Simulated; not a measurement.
**NH$_{3}$: geometry relaxation**

The run: geometry relaxation of NH$_{3}$. Method and program: RKS PBE0-D4/def2-TZVP.

Figures and captions count atoms from 1; the log counts them from 0 in places.

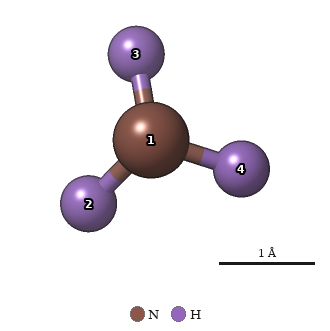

Fig. 1: The structure as given in the input (ball-and-stick view, seen on its broad side; atoms are numbered from 1 in the order of the input). Bond lengths as drawn: H–N 1.01 to 1.02 Å.

### The input
```yaml
crystal:
  periodic: [false, false, false]
  atoms:
    - {symbol: N, position_ang: [0.291105, 1.289962, -0.155881]}
    - {symbol: H, position_ang: [0.504130, 1.701519, 0.746151]}
    - {symbol: H, position_ang: [1.125041, 1.308853, -0.733626]}
    - {symbol: H, position_ang: [-0.442683, 1.826689, -0.611916]}
basis:
  gaussian: {orbitals: def2-TZVP}
hamiltonian: {xc: pbe0, dispersion: d4}
relax: {f_tol: 0.005, max_steps: 200}
```

Run on 8 threads of Arm Neoverse V1, 23 GiB of memory available, shared host.

Launched with:
```bash
dft run in.yaml --threads 8 --pin off --events-out ev --progress --plain --max-ram 19148MiB
```

### Log
```
Functional definition: PBE0
  name "PBE0"
  cite "Adamo & Barone, J. Chem. Phys. 110, 6158 (1999) doi:10.1063/1.478522"
  cite "Perdew, Burke & Ernzerhof, Phys. Rev. Lett. 77, 3865 (1996) doi:10.1103/PhysRevLett.77.3865"
  parent pbe
  parameter a = 0.25
  parameter kappa = 0.804
  parameter beta = 0.06672455060314922
  exchange = (1 - a)*pbe_x(kappa = kappa, mu = beta*pi^2/3) + a*exact_x
  correlation = pbe_c(beta = beta)
287 factors; their error is unknown
mean field evaluation 1: about -1532.4361 eV, gradient 5.4e1 eV
mean field evaluation 2: about -1527.9529 eV, gradient 6.8e1 eV
mean field evaluation 4: about -1537.7922 eV, gradient 1.2e-1 eV
mean field evaluation 8: about -1537.7906 eV, gradient 2.2e-1 eV
mean field -1537.79065106 eV, -56.5127640744 hartree, gradient 7.5e-5 eV, S^2 0.000000; 0 other end points of the search recorded, 0 dependent functions left out
the calculation of the forces begins
reference -1537.79066752 eV, -56.5127646794 hartree; 5, 5 occupied and 44, 44 virtual orbitals, 287 factors
relax step   1: F+E_penalty+E_count = -1537.79974679 eV  Δ(F+E_penalty+E_count) = +0.000e0 eV  max|allowed force component| = 3.035e-1 eV/Å  Δτ_max = 0.0000 Å  (21 SCF iters, accepted)
these checks for a lower state are left out or cut short: starts, cluster_reference, orbital_swaps, neighbouring_geometries, increment
287 factors; their error is unknown
mean field evaluation 16: about -1537.7990 eV, gradient 1.7e-3 eV
mean field -1537.79744761 eV, -56.5130138429 hartree, gradient 8.7e-6 eV, S^2 0.000000; 0 other end points of the search recorded, 0 dependent functions left out
the calculation of the forces begins
reference -1537.79746397 eV, -56.5130144445 hartree; 5, 5 occupied and 44, 44 virtual orbitals, 287 factors
relax step   2: F+E_penalty+E_count = -1537.80653708 eV  Δ(F+E_penalty+E_count) = -6.790e-3 eV  max|allowed force component| = 1.589e-1 eV/Å  Δτ_max = 0.0121 Å  (26 SCF iters, accepted)
these checks for a lower state are left out or cut short: starts, cluster_reference, orbital_swaps, neighbouring_geometries, increment
287 factors; their error is unknown
mean field -1537.79838971 eV, -56.5130484648 hartree, gradient 8.7e-6 eV, S^2 0.000000; 0 other end points of the search recorded, 0 dependent functions left out
the calculation of the forces begins
reference -1537.79840599 eV, -56.5130490630 hartree; 5, 5 occupied and 44, 44 virtual orbitals, 287 factors
relax step   3: F+E_penalty+E_count = -1537.80752676 eV  Δ(F+E_penalty+E_count) = -9.897e-4 eV  max|allowed force component| = 1.475e-1 eV/Å  Δτ_max = 0.0156 Å  (24 SCF iters, accepted)
these checks for a lower state are left out or cut short: starts, cluster_reference, orbital_swaps, neighbouring_geometries, increment
287 factors; their error is unknown
mean field evaluation 32: about -1537.7993 eV, gradient 4.9e-5 eV
mean field -1537.79930963 eV, -56.5130822711 hartree, gradient 8.6e-6 eV, S^2 0.000000; 0 other end points of the search recorded, 0 dependent functions left out
the calculation of the forces begins
reference -1537.79932591 eV, -56.5130828693 hartree; 5, 5 occupied and 44, 44 virtual orbitals, 287 factors
relax step   4: F+E_penalty+E_count = -1537.80842531 eV  Δ(F+E_penalty+E_count) = -8.985e-4 eV  max|allowed force component| = 7.043e-3 eV/Å  Δτ_max = 0.0035 Å  (26 SCF iters, accepted)
these checks for a lower state are left out or cut short: starts, cluster_reference, orbital_swaps, neighbouring_geometries, increment
287 factors; their error is unknown
mean field -1537.79931153 eV, -56.5130823407 hartree, gradient 8.6e-6 eV, S^2 0.000000; 0 other end points of the search recorded, 0 dependent functions left out
the calculation of the forces begins
reference -1537.79932780 eV, -56.5130829389 hartree; 5, 5 occupied and 44, 44 virtual orbitals, 287 factors
relax step   5: F+E_penalty+E_count = -1537.80842726 eV  Δ(F+E_penalty+E_count) = -1.949e-6 eV  max|allowed force component| = 9.831e-4 eV/Å  Δτ_max = 0.0003 Å  (26 SCF iters, accepted)
```

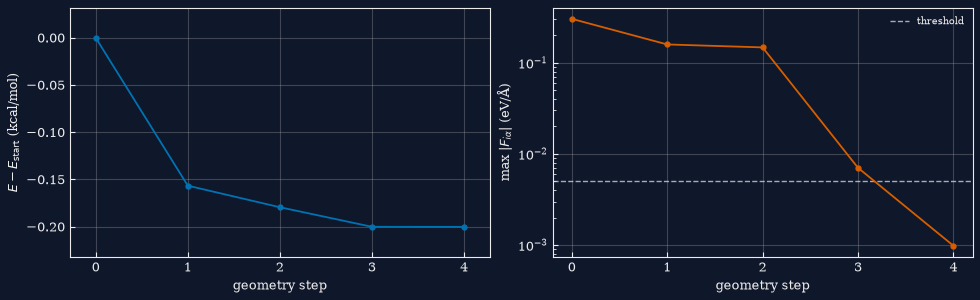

Fig. 2: Progress of the relaxation, step by step (the first geometry is step 0 here and step 1 in the log).

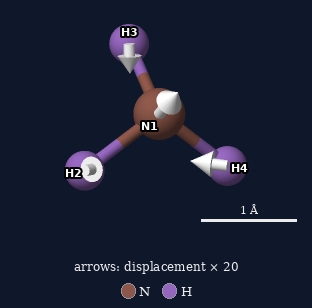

Fig. 3: The starting structure with the displacements as white arrows, magnified 20 times (ball-and-stick view, seen at a tilt). The two geometries are laid on each other by the best rigid fit. After 4 geometry steps the energy has fallen by 0.20 kcal/mol. The largest force component goes from 0.3 to 0.00098 eV/Å. N1 moves most after the best rigid fit: 0.026 Å. Largest moves by element: N 0.026 Å, H 0.020 Å. Distances before and after: N1–H4 1.017 → 1.013 Å. Among the angles that change: H2–N1–H4 109.6° → 107.1°. (Atoms are counted from 1 in the order of the input.)

```
287 factors; their error is unknown
mean field -1537.79931153 eV, -56.5130823407 hartree, gradient 8.6e-6 eV, S^2 0.000000; 1 other end points of the search recorded, 0 dependent functions left out
the calculation of the forces begins
reference -1537.79932780 eV, -56.5130829389 hartree; 5, 5 occupied and 44, 44 virtual orbitals, 287 factors
Total energy: -1537.80844354 eV, -56.5134179359 hartree
Atom 0 at     0.284087     1.265462    -0.153832 Å, force    -0.000983     0.000008    -0.000716 eV/Å
Atom 1 at     0.502210     1.709286     0.729742 Å, force     0.000076     0.000366     0.000681 eV/Å
Atom 2 at     1.116464     1.321019    -0.727715 Å, force     0.000185     0.000070    -0.000316 eV/Å
Atom 3 at    -0.425168     1.831256    -0.603467 Å, force     0.000722    -0.000444     0.000351 eV/Å
Dipole moment:     0.106752     0.333202    -0.043773 e Å
```

### Trajectory as extended XYZ (Å, eV, eV/Å), 5 frames, from step=1 to step=5
```
4
Properties=species:S:1:pos:R:3:forces:R:3 step=1 energy=-1537.79975
N     0.2911    1.2900   -0.1559   -0.0867  -0.1008  -0.0684
H     0.5041    1.7015    0.7462   -0.0432   0.0458  -0.2279
H     1.1250    1.3089   -0.7336   -0.1735   0.1100   0.1205
H    -0.4427    1.8267   -0.6119    0.3034  -0.0550   0.1758
4
Properties=species:S:1:pos:R:3:forces:R:3 step=2 energy=-1537.80654
N     0.2879    1.2790   -0.1551   -0.0508  -0.1589  -0.0074
H     0.5025    1.7049    0.7363    0.0021   0.0616  -0.0259
H     1.1191    1.3151   -0.7299   -0.0039   0.0558   0.0063
H    -0.4320    1.8280   -0.6066    0.0527   0.0416   0.0270
4
Properties=species:S:1:pos:R:3:forces:R:3 step=3 energy=-1537.80753
N     0.2835    1.2641   -0.1537    0.0355   0.1462  -0.0146
H     0.5032    1.7099    0.7329   -0.0382  -0.0612  -0.1475
H     1.1189    1.3206   -0.7292   -0.1235   0.0005   0.0827
H    -0.4280    1.8324   -0.6053    0.1263  -0.0854   0.0794
4
Properties=species:S:1:pos:R:3:forces:R:3 step=4 energy=-1537.80842
N     0.2842    1.2657   -0.1539    0.0008  -0.0001   0.0023
H     0.5021    1.7092    0.7301   -0.0002  -0.0015  -0.0070
H     1.1166    1.3208   -0.7279   -0.0032   0.0017   0.0035
H    -0.4253    1.8312   -0.6035    0.0026  -0.0002   0.0013
4
Properties=species:S:1:pos:R:3:forces:R:3 step=5 energy=-1537.80843
N     0.2841    1.2655   -0.1538   -0.0010   0.0000  -0.0007
H     0.5022    1.7093    0.7297    0.0001   0.0004   0.0007
H     1.1165    1.3210   -0.7277    0.0002   0.0001  -0.0003
H    -0.4252    1.8313   -0.6035    0.0007  -0.0004   0.0004
```

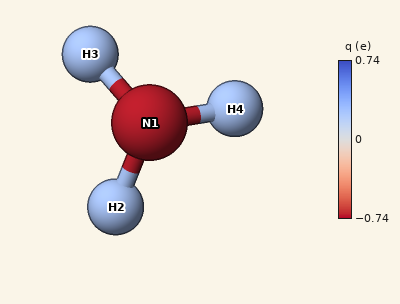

Fig. 4: Mulliken charges, as the colour of each atom (ball-and-stick view, seen on its broad side; atoms are numbered from 1 in the order of the input; Mulliken charges depend strongly on the basis). By element: N −0.70 and H +0.23 e.

### Results in brief

```json
{"quantity": "outcome", "value": "converged"}
{"quantity": "total energy", "value": "−1537.8084 eV"}
{"quantity": "mean-field energy", "value": "−1537.7993 eV"}
{"quantity": "dispersion energy", "value": "−0.0091 eV"}
{"quantity": "SCF solution under orbital rotations", "value": "stable"}
{"quantity": "largest force (length of the vector) at the end", "value": "0.001 eV/Å"}
{"quantity": "dipole moment", "value": "1.69 D"}
{"quantity": "wall time", "value": "0.75 s (CPU time 3.2 s)"}
{"quantity": "peak memory", "value": "0.53 GiB"}
```
